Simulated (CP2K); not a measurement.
**PBE/DZVP-MOLOPT-SR-GTH (core potential) run of CH6Si (methylsilane)**

Aim: the energy change on altering one bond length of CH6Si (methylsilane) at PBE/DZVP-MOLOPT-SR-GTH (core potential), from 2 runs. 

The results are computed with CP2K 2026.2.

1 further run of the same task is left out (set aside as unsound or not needed).

**Measured values to compare with.**

From NIST CCCBDB, for the gas: dipole moment 0.74 D.

How close the calculation comes is told below.

## Step 1: The system as given

CH6Si: 8 atoms, total charge 0, spin state singlet. As SMILES, `C[SiH3]`. The coordinates come from a PBE0-D4/def2-TZVP relaxation.

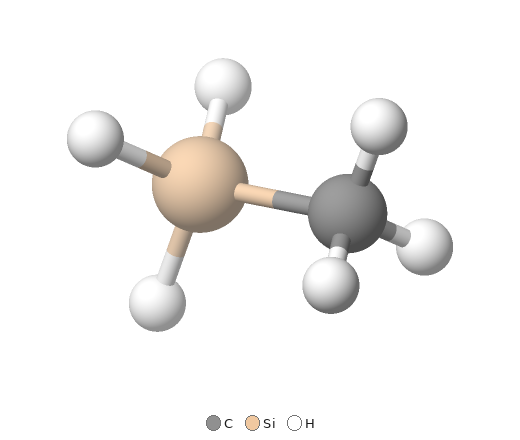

Viewed from a chosen angle; carbon grey, silicon light orange, hydrogen white.

## Step 2: A single-point energy at PBE/DZVP-MOLOPT-SR-GTH (core potential)

Contents of job.inp:

```
&GLOBAL
 PROJECT_NAME job
 RUN_TYPE ENERGY
 PRINT_LEVEL MEDIUM
&END GLOBAL
&FORCE_EVAL
 METHOD QS
 &DFT
  BASIS_SET_FILE_NAME BASIS_MOLOPT
  POTENTIAL_FILE_NAME GTH_POTENTIALS
  &QS
   METHOD GPW
   EPS_DEFAULT 1.0E-10
  &END QS
  &MGRID
   CUTOFF 400
   REL_CUTOFF 50
   NGRIDS 4
  &END MGRID
  &POISSON
   PERIODIC NONE
   POISSON_SOLVER MULTIPOLE
  &END POISSON
  &SCF
   SCF_GUESS ATOMIC
   EPS_SCF 1.0E-06
   MAX_SCF 40
   &OT
    MINIMIZER CG
    PRECONDITIONER FULL_SINGLE_INVERSE
   &END OT
   &OUTER_SCF
    EPS_SCF 1.0E-06
    MAX_SCF 10
   &END OUTER_SCF
  &END SCF
  &XC
   &XC_FUNCTIONAL PBE
   &END XC_FUNCTIONAL
  &END XC
  &PRINT
   &MOMENTS
    PERIODIC F
    REFERENCE COM
    MAX_MOMENT 1
   &END MOMENTS
   &MO_CUBES
    NLUMO 3
    NHOMO -1
    WRITE_CUBE F
   &END MO_CUBES
   &HIRSHFELD OFF
   &END HIRSHFELD
  &END PRINT
 &END DFT
 &SUBSYS
  &CELL
   ABC 9.8 9.9 10.4
   PERIODIC NONE
  &END CELL
  &COORD
   C      4.535955     5.365985     4.186905
   Si     4.879875     4.911695     5.968705
   H      3.476985     5.238755     3.951625
   H      5.112925     4.734825     3.507405
   H      4.804055     6.406965     3.993345
   H      4.092495     5.772465     6.892595
   H      6.323015     5.086235     6.287075
   H      4.514345     3.493035     6.229985
  &END COORD
  &KIND C
   BASIS_SET DZVP-MOLOPT-SR-GTH-q4
   POTENTIAL GTH-PBE-q4
  &END KIND
  &KIND Si
   BASIS_SET DZVP-MOLOPT-SR-GTH-q4
   POTENTIAL GTH-PBE-q4
  &END KIND
  &KIND H
   BASIS_SET DZVP-MOLOPT-SR-GTH-q1
   POTENTIAL GTH-PBE-q1
  &END KIND
 &END SUBSYS
&END FORCE_EVAL
```

Started as:

```
$ OMP_NUM_THREADS=1 cp2k.psmp -i job.inp > job.out 2>&1
```

Log:

```text
CP2K| version string:                                       CP2K version 2026.2
[...]
 GLOBAL| Method name                                                        CP2K
[...]
 GLOBAL| Run type                                                         ENERGY
[...]
 DFT| Spin restricted Kohn-Sham (RKS) calculation                            RKS
 DFT| Multiplicity                                                             1
[...]
 DFT| Charge                                                                   0
[...]
 FUNCTIONAL| PBE:
 QS| Method:                                                                 GPW
[...]
 QS| Density cutoff [a.u.]:                                                200.0
[...]
 QS| Relative density cutoff [a.u.]:                                        25.0
[...]
                             - Atoms:                                          8
[...]
                             - Spherical basis functions:                     56
[...]
 Number of electrons:                                                         14
[...]
     1 OT CG       0.80E-01    0.9     0.18958870       -11.4474367027 -1.14E+01
[...]
    25 OT CG       0.12E+00    0.9     0.00000094       -13.1604526032 -8.98E-11
  *** SCF run converged in    25 steps ***
[...]
  Overlap energy of the core charge distribution:               0.00000091037063
  Self energy of the core charge distribution:                -32.05584410812258
  Core Hamiltonian energy:                                      9.36955299202154
  Hartree energy:                                              14.60530801853012
  Exchange-correlation energy:                                 -5.07947041601926
  Total energy:                                               -13.16045260321956
[...]
                     Mulliken Population Analysis
 #  Atom  Element  Kind  Atomic population                           Net charge
       1     C        1          4.403019                             -0.403019
       2     Si       2          4.006888                             -0.006888
       3     H        3          0.912841                              0.087159
       4     H        3          0.912810                              0.087190
       5     H        3          0.912826                              0.087174
       6     H        3          0.950612                              0.049388
       7     H        3          0.950494                              0.049506
       8     H        3          0.950509                              0.049491
 # Total charge                             14.000000                 -0.000000
[...]
  Dipole moment [Debye]
    X= -0.1234958E+00 Y=  0.1640669E+00 Z= -0.6503502E+00  Total=      0.6820004
[...]
 HOMO - LUMO gap [eV] :    8.543100
 ENERGY| Total FORCE_EVAL ( QS ) energy [hartree]            -13.160452603219561
[...]
```

Wall time 39 s (1 thread of Arm Neoverse V2, shared host); peak memory 0.75 GiB.

## Step 3: The distorted shape, same level

Contents of gas.inp:

```
&GLOBAL
  PROJECT gas
  RUN_TYPE ENERGY
  PRINT_LEVEL MEDIUM
&END
&FORCE_EVAL
  METHOD QUICKSTEP
  &DFT
    BASIS_SET_FILE_NAME BASIS_MOLOPT
    POTENTIAL_FILE_NAME GTH_POTENTIALS
    &QS
      METHOD GPW
      EPS_DEFAULT 1.0E-10
    &END
    &MGRID
      CUTOFF 400
      REL_CUTOFF 50
      NGRIDS 4
    &END
    &POISSON
      PERIODIC NONE
      POISSON_SOLVER MULTIPOLE
    &END
    &SCF
      SCF_GUESS ATOMIC
      EPS_SCF 1.0E-06
      MAX_SCF 30
      &OT
        MINIMIZER DIIS
        PRECONDITIONER FULL_SINGLE_INVERSE
      &END
      &OUTER_SCF
        EPS_SCF 1.0E-06
        MAX_SCF 5
      &END
    &END
    # exchange and correlation
    &XC
      &XC_FUNCTIONAL PBE
      &END
    &END
    &PRINT
      &MOMENTS
        PERIODIC F
        REFERENCE COM
        MAX_MOMENT 1
      &END
      &MO_CUBES
        NLUMO 5
        NHOMO -1
        WRITE_CUBE F
      &END
      &HIRSHFELD OFF
      &END
    &END
  &END
  # atoms, cell and kinds
  &SUBSYS
    &CELL
      ABC 10.1 10.3 11.8
      PERIODIC NONE
    &END
    &COORD
      SCALED T
      C    0.45033569   0.55802879   0.35374602
      Si   0.51162767   0.47863917   0.62554297
      H    0.34548718   0.54567636   0.33380703
      H    0.50746144   0.49675112   0.29616127
      H    0.47688025   0.65909481   0.33734263
      H    0.43366926   0.56220908   0.70383873
      H    0.65451282   0.49558481   0.65252347
      H    0.47543658   0.34090519   0.64768534
    &END
    &KIND C
      BASIS_SET DZVP-MOLOPT-SR-GTH-q4
      POTENTIAL GTH-PBE-q4
    &END
    &KIND Si
      BASIS_SET DZVP-MOLOPT-SR-GTH-q4
      POTENTIAL GTH-PBE-q4
    &END
    &KIND H
      BASIS_SET DZVP-MOLOPT-SR-GTH-q1
      POTENTIAL GTH-PBE-q1
    &END
  &END
&END
```

Started as:

```
$ OMP_NUM_THREADS=1 cp2k.psmp -i gas.inp -o gas.out
```

Log, cut to the lines that bear on the results:

```text
CP2K| version string:                                       CP2K version 2026.2
[...]
 GLOBAL| Method name                                                        CP2K
[...]
 GLOBAL| Run type                                                         ENERGY
[...]
 DFT| Spin restricted Kohn-Sham (RKS) calculation                            RKS
 DFT| Multiplicity                                                             1
[...]
 DFT| Charge                                                                   0
[...]
 FUNCTIONAL| PBE:
 QS| Method:                                                                 GPW
[...]
 QS| Density cutoff [a.u.]:                                                200.0
[...]
 QS| Relative density cutoff [a.u.]:                                        25.0
[...]
                             - Atoms:                                          8
[...]
                             - Spherical basis functions:                     56
[...]
 Number of electrons:                                                         14
[...]
     1 OT DIIS     0.80E-01    1.2     0.17028940       -11.9842542661 -1.20E+01
[...]
    21 OT DIIS     0.80E-01    1.3     0.00000067       -13.0252449697 -6.20E-11
  *** SCF run converged in    21 steps ***
[...]
  Overlap energy of the core charge distribution:               0.00000090950391
  Self energy of the core charge distribution:                -32.05584410812258
  Core Hamiltonian energy:                                      9.03614256096410
  Hartree energy:                                              14.89780150703412
  Exchange-correlation energy:                                 -4.90334583903651
  Total energy:                                               -13.02524496965695
[...]
                     Mulliken Population Analysis
 #  Atom  Element  Kind  Atomic population                           Net charge
       1     C        1          4.235450                             -0.235450
       2     Si       2          4.144030                             -0.144030
       3     H        3          0.936137                              0.063863
       4     H        3          0.936151                              0.063849
[...]
  Dipole moment [Debye]
    X=  0.3825398E-01 Y= -0.4920072E-01 Z=  0.1789848E+00  Total=      0.1895248
[...]
 HOMO - LUMO gap [eV] :    1.919364
 ENERGY| Total FORCE_EVAL ( QS ) energy [hartree]            -13.025244969656953
[...]
```

Run time: 29 s. Hardware: 1 thread of Arm Neoverse V2, shared host; peak memory 0.9 GiB.

## Step 4: Results

Level: PBE/DZVP-MOLOPT-SR-GTH (core potential).

```
                                                          quantity         value
                                         first shape: total energy  -13.16045 Eh
                                        first shape: dipole moment        0.68 D
                                          first shape: HOMO energy      -7.81 eV
                                          first shape: LUMO energy       0.73 eV
                                        first shape: HOMO–LUMO gap       8.54 eV
                                     distorted shape: total energy  -13.02524 Eh
                                    distorted shape: dipole moment        0.19 D
                                      distorted shape: HOMO energy      -5.63 eV
                                      distorted shape: LUMO energy      -3.71 eV
                                    distorted shape: HOMO–LUMO gap       1.92 eV
energy change with the C1–Si2 bond stretched from 1.871 to 3.367 Å      3.679 eV
```

In words: One bond (distorted shape) is far stretched, which a spin-restricted single reference describes badly; a broken-symmetry solution may lie lower. With the C1–Si2 bond stretched from 1.871 to 3.367 Å the energy rises by 3.68 eV (355 kJ/mol). The first shape isn't relaxed at this level, so the change isn't measured from a minimum. A restricted reference can't describe the breaking bond well at this length. Experiment gives 0.74 D for the dipole moment (NIST CCCBDB), so the computed value is 0.06 D (8 %) too low.
